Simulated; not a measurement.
# Structure of Sr₄Ta₂O₉

Sr₄Ta₂O₉ (space group P6₃/m, No. 176); a = 5.849 Å and c = 15.650 Å. This is the relaxed structure, by PBEsol.

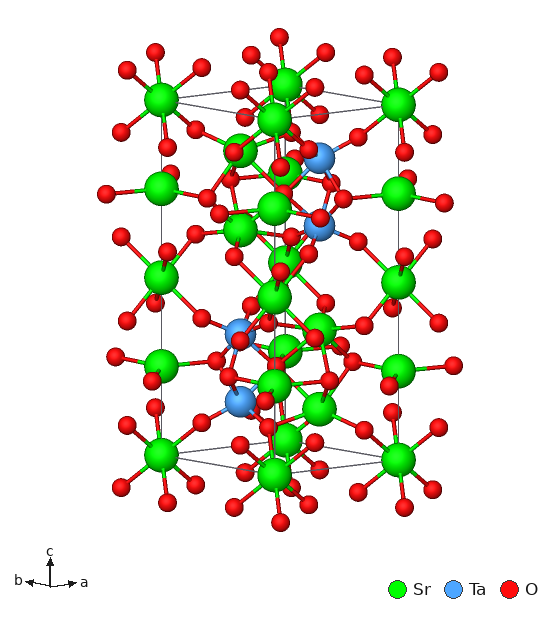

Thin lines mark the conventional cell. Atoms beyond the cell are drawn where they complete the neighbours of those inside.

Of the 8 Sr atoms in the cell, 2 have three O neighbours, 2.51 Å away, in a flat triangle. 2 have six O neighbours, 2.45 Å away, at the corners of a distorted octahedron. The other 4 have six O neighbours, three at 2.43 Å and three at 2.60 Å. Each Ta has six O neighbours, three at 1.89 Å and three at 2.15 Å. Taken together, the bonds run through the whole crystal in three dimensions.

With 2 formula units in a cell of 463.7 Å³ the density is 6.13 g/cm³. The run says nothing on whether this crystal structure is the stable one.

The run (cell relaxation, PBEsol, Sr4Ta2O9, 30 atoms, k-mesh 5×5×2, cutoff 420 eV) took 6.4 min on 4 threads of Arm Neoverse V1, shared host.
